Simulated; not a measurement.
## Single-point calculation of LaMnFeGe2 (part 1 of 2)

LaMnFeGe2 (I-4m2, 5 atoms in the cell), computed with DFT PBEsol, scalar-relativistic, plane waves, PAW, spin-polarised.

The structure derives from a Materials Project entry. Figures and captions count atoms from 1; the log counts them from 0 in places.

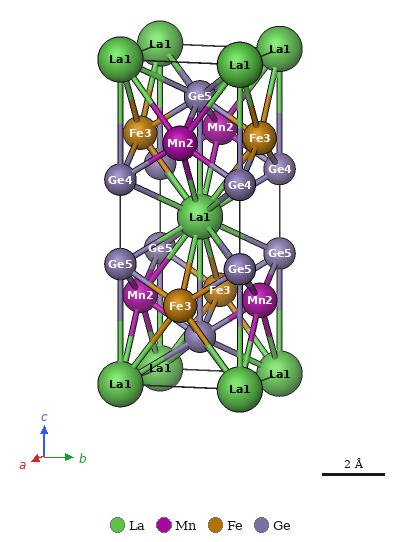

Figure 1. The input geometry (ball-and-stick view of the cell 2 times as large as that of the calculation, set on its symmetry axes, seen slightly off an axis; atoms are numbered from 1 in the order of the input). An atom can appear more than once, as a periodic image.

Results in brief

| quantity | value |
| --- | --- |
| outcome | converged |
| space group (tolerance 0.01 Å) | I-4m2 (119) |
| electrons treated | 70 |
| free energy | −22988.2257 eV |
| Fermi energy | 13.438 eV |
| gap on the k-point mesh | none (metallic) |
| net moment of the cell | 2.49 μB |
| integrated absolute moment | 3.73 μB |
| pressure | −6.21 GPa |
| largest force (length of the vector) | 0.204 eV/Å |
| hardware | 8 threads of AMD EPYC (Zen 5), 32 GiB of memory available, shared host |
| wall time | 4.2 s (CPU time 29 s) |
| peak memory | 0.73 GiB |

Notes

The electronic state found may not be the lowest one. The cell is under a tension of 6.2 GPa at this level, so it is not at its equilibrium volume.

Input
```yaml
crystal:
  lattice:
    - [-2.06212112, 2.06212112, 5.36891462]
    - [2.06212112, -2.06212112, 5.36891462]
    - [2.06212112, 2.06212112, -5.36891462]
  atoms:
    - { symbol: La, position: [0.0, 0.0, 0.0] }
    - { symbol: Mn, position: [0.25, 0.75, 0.5], spin: 2.84 }
    - { symbol: Fe, position: [0.75, 0.25, 0.5], spin: 0.32 }
    - { symbol: Ge, position: [0.630063, 0.630063, 0.0] }
    - { symbol: Ge, position: [0.369937, 0.369937, 0.0] }
basis:
  ecutwfc: 420
kpoints:
  mp_grid: { grid: [6, 6, 6] }
hamiltonian:
  xc: pbesol
scf:
  occupations: { method: gaussian, width: 0.1 }
  lower_state_search: "off"
output:
  forces: true
  stress: true
  eigenvalues: true
  populations: true
magnetization:
  spin_polarized: true
```

Launch command:
```bash
dft run input.yaml --threads 8 --pin off --max-ram 14336MiB --backend cpu --events-out ev --progress --plain --runs-dir out
```

What the program printed
```
basis.fft_grid_basis auto: the FFT boxes are laid along the combinations [[1, 0, 1], [0, 1, 1], [0, 0, 1]] of the cell's own vectors, 4.124, 4.124 and 6.110 Å long. The dense box has 30×30×45 points. Along the cell's own vectors, as sized, it would have 45×45×45, 2.25 times as many. Of the 8 symmetry operations that the crystal satisfies within crystal.symmetry.tolerance (time reversal apart; of a slab, those that keep its plane) the dense box along the cell's own vectors carries 8, and the one as laid loses 6 of those. basis.fft_grid_basis: typed keeps the cell's own vectors: state it where this run's energies or levels are differenced outside the engine with another run's, or held beside a run that keeps those vectors.
La: projections on atomic orbitals take those of the free atom [Kr 4d10] 4f0 5s2 5p6 5d1 6s2, of charge +0.00 (hamiltonian.pseudopotentials.projection_atoms); the dataset's partial waves leave at most 1.9e-5 of an orbital's norm unspanned inside its sphere
Engine: dft, x86_64-unknown-linux-gnu
Pseudopotentials: kind: paw
Pseudopotential: La, paw, valence charge 11, recommended cutoff 420 eV (normal), La.paw
Pseudopotential: Mn, paw, valence charge 15, recommended cutoff 420 eV (normal), Mn.paw
Pseudopotential: Fe, paw, valence charge 16, recommended cutoff 420 eV (normal), Fe.paw
Pseudopotential: Ge, paw, valence charge 14, recommended cutoff 420 eV (normal), Ge.paw
Functional definition: PBEsol
  exchange = pbesol_x
  correlation = pbesol_c
Crystal: 5 atoms, lattice volume = 91.322 Å³
Basis set: ecut = 420 eV, 1765 PW (Γ), FFT grids on a1+a3, a2+a3, a3, exchange–correlation on 60×60×90 points (8 copies of the dense FFT grid, shifted against one another)
Bands: 44, of which v1, the nominal top of the filled ones, is band 35 counted from 1 (34 counted from 0)
Symmetry: 8 space group operations
Space group: I-4m2 (ITA 119), of the structure as read, at distance tolerance 4.5e-5 Å
Magnetic group: BNS 119.315 (UNI 975), of the structure as read, at distance tolerance 4.5e-5 Å
k-points: 30 of 216 (time reversal used)
Non-local potential: La, projectors of the file, l = 0: 3, l = 1: 2, l = 2: 2, l = 3: 3
Non-local potential: Mn, projectors of the file, l = 0: 3, l = 1: 2, l = 2: 3, l = 3: 1
Non-local potential: Fe, projectors of the file, l = 0: 3, l = 1: 2, l = 2: 3, l = 3: 1
Non-local potential: Ge, projectors of the file, l = 0: 2, l = 1: 2, l = 2: 3, l = 3: 1
PAW form: soft (Blöchl's): semilocal exchange-correlation on the pseudo side does not see the compensation charge
PAW frozen core: La, regenerated for the run's functional, and the local potential with it (the file was generated under x = pbe(κ = 0.804, μ = 0.2195149727645171), c = pbe(β = 0.06672455060314922))
PAW frozen core: Mn, regenerated for the run's functional, and the local potential with it (the file was generated under x = pbe(κ = 0.804, μ = 0.2195149727645171), c = pbe(β = 0.06672455060314922))
PAW frozen core: Fe, regenerated for the run's functional, and the local potential with it (the file was generated under x = pbe(κ = 0.804, μ = 0.2195149727645171), c = pbe(β = 0.06672455060314922))
PAW frozen core: Ge, regenerated for the run's functional, and the local potential with it (the file was generated under x = pbe(κ = 0.804, μ = 0.2195149727645171), c = pbe(β = 0.06672455060314922))
PAW one-centre angular grid: La, 590 points (default); XC on 64 Gauss nodes
PAW one-centre angular grid: Mn, 590 points (default); XC on 64 Gauss nodes
PAW one-centre angular grid: Fe, 590 points (default); XC on 64 Gauss nodes
PAW one-centre angular grid: Ge, 590 points (default); XC on 64 Gauss nodes
Initial density: superposition of atomic densities (chi_scale 0.1, normalization cell, long waves kept (reshape's long-wave potential 0.00 eV rms))
Starting moments: Σ|m| = 3.16 μB on 2 of 5 sites
Initial wavefunctions: pseudopotential atomic-orbital guess
Functional: x = pbesol(κ = 0.804, μ = 0.12345679012345678), c = pbesol(β = 0.046)
```
